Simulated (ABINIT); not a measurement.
Related calculations, starting from WS2 (Tungstenite).

```xyz
3
Lattice="1.5790 0.9116 6.1633 -1.5790 0.9116 6.1633 0.0000 -1.8233 6.1633" Properties=species:S:1:pos:R:3 pbc="T T T"
W     0.0000    0.0000    0.0124
S     0.0000    0.0000    4.6244
S     0.0000    0.0000    7.7275
```

Geometry: measured (diffraction), ions relaxed with LDA. The runs that relaxed it are not among those shown. Spin-orbit coupling is left out unless a run names it.

Gaps on the mesh. One mesh (4×4×4), Godby-Needs plasmon pole, bands up to a fixed energy, so that their count changes with the cell; hydrostatic strain per length. The ions were relaxed in each strained cell. Program: ABINIT 10.8.3.

| run | strain (%) | LDA gap (eV) | G0W0 gap (eV) |
| --- | --- | --- | --- |
| -2 % | -2 | 1.259 | 1.783 |
| +0 % | 0 | 1.305 | 1.863 |
| +1 % | 1 | 1.324 | 1.894 |
| +2 % | 2 | 1.339 | 1.925 |

Question: Fit the last column against the strain by a parabola and predict the withheld run, -1 % (strain = -1). How good is the prediction?

A parabola y = a + b x + c x² by least squares on 4 rows; the slopes between neighbouring rows, +0.0400, +0.0310 and +0.0310 eV per %, show how far the series bends.

G0W0: 1.862 +0.0353 x −0.0020 x² eV, with an r.m.s. residual of 0.001 eV. It predicts 1.825 eV; the run gave 1.827 eV, a miss of +0.002 eV, 1 % of the range of the series. The prediction is good.

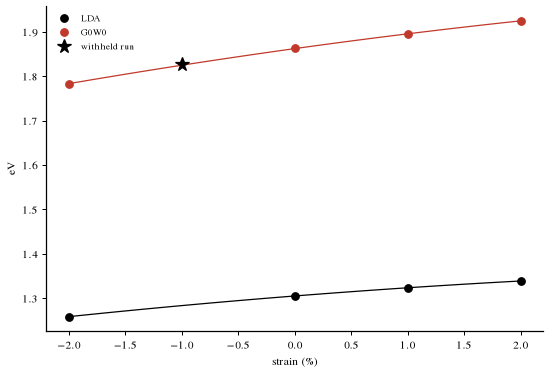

The fit and the withheld run.

At zero strain the slopes are +20 (LDA) and +35 (G0W0) meV per %. A change of 1 % in length is 3 % in volume, so the volume deformation potential of this gap is 1.18 eV in G0W0.

Limits: not at the basis limit; no spin-orbit coupling.

Measured cost of this study's runs, whether or not they are used above (ABINIT, LDA, WS2, 3 atoms, cutoff 29 Ha), all on 8 MPI ranks of Arm Neoverse N1, shared host:

| run | k-mesh | bands | screening cutoff | frequencies | runs | wall time |
| --- | --- | --- | --- | --- | --- | --- |
| SCF | 8×8×8 | – | – | – | 5 | 78 to 90 s each |
| states at fixed density | 4×4×4 | 57 to 62 | – | – | 5 | 29 to 32 s each |
| screening | 4×4×4 | 53 to 58 | 3.9 Ha | plasmon pole | 5 | 93 s to 3.8 min each |
| G0W0 self-energy | 4×4×4 | 53 to 58 | 3.9 Ha | plasmon pole | 5 | 16 to 25 s each |

Each time is that of one step. Some steps read the files of earlier runs, which need not all be listed here.

[Paths, hosts, dates, memory and timing lines, banners, echoed tables and standing remarks are left out of the program output.]

[Logs are printed without paths, hosts, clocks, repeated set-up lines and the standing remarks that a program may print on its own settings, such as how far it seeks lower states.]

[Runs of the session that timed out or met a known fault of the program may be left out.]

[Hosts, paths, dates, database ids (printed as entryN), source tags and the programs' standing remarks are cut or masked in the printed files.]

[G0W0 gaps are taken among the corrected bands and points alone; a level outside them can change the order at an edge.]

[Where the unnamed code stands beside ABINIT at settings called matched, ABINIT's density can come from a denser mesh and the files from another edition; pairs whose starting gaps differed by over 0.03 eV were left out, so agreement reads better than it is.]
